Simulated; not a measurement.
# The band structure of MoS₂

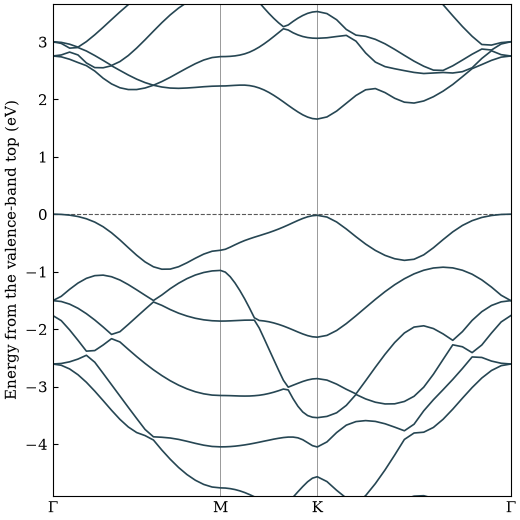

A single layer of MoS₂ with a hexagonal cell, 3.1 Å from its lowest to its highest nuclei, a = 3.185 Å in the plane. The plot shows bands taken from a PBE calculation by the program (a plane-wave cutoff of 420 eV and 10 × 10 × 1 k-points). Zero is the top of the valence band.

Along this path the valence-band top lies at Γ and the conduction-band bottom at K. The gap between them is 1.66 eV and indirect; the smallest vertical gap is 1.68 eV, at K. PBE as a rule gives too small a gap, so the measured one is probably larger. Spin–orbit coupling isn't included.

```
point  highest filled (eV)  lowest empty (eV)  difference (eV)
    Γ                 0.00               2.75             2.75
    M                −0.63               2.23             2.86
    K                −0.02               1.66             1.68
```

Measured cost: 2.9 s on 4 threads of Intel Xeon Platinum 8559C (Emerald Rapids), shared host (SCF and bands, PBE, MoS2, 3 atoms, k-mesh 10×10×1, cutoff 420 eV).
